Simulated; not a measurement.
# LaSe₂: crystal structure

LaSe₂ (space group P2₁/c, No. 14); a = 8.645 Å, b = 4.276 Å, c = 8.558 Å and β = 90.3°. Cell and atoms were relaxed with PBE.

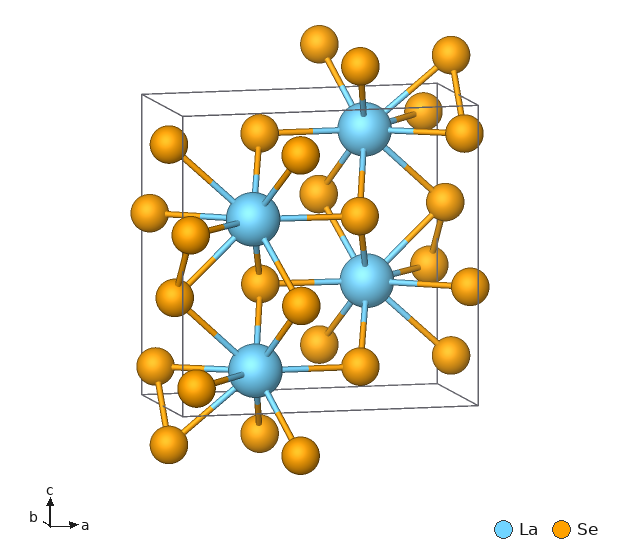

The frame is the conventional cell. Atoms beyond the cell are drawn where they complete the neighbours of those inside.

Around each La lie nine Se, 3.03–3.32 Å away. Taken together, the bonds run through the whole crystal in three dimensions.

With 4 formula units in a cell of 316.3 Å³ the density is 6.23 g/cm³. Whether LaSe₂ takes this structure at room conditions isn't tested here.

Measured cost: 2.2 min on 4 threads of Arm Neoverse V2, shared host (cell relaxation, PBE, LaSe2, 12 atoms, k-mesh 5×9×5, cutoff 420 eV).
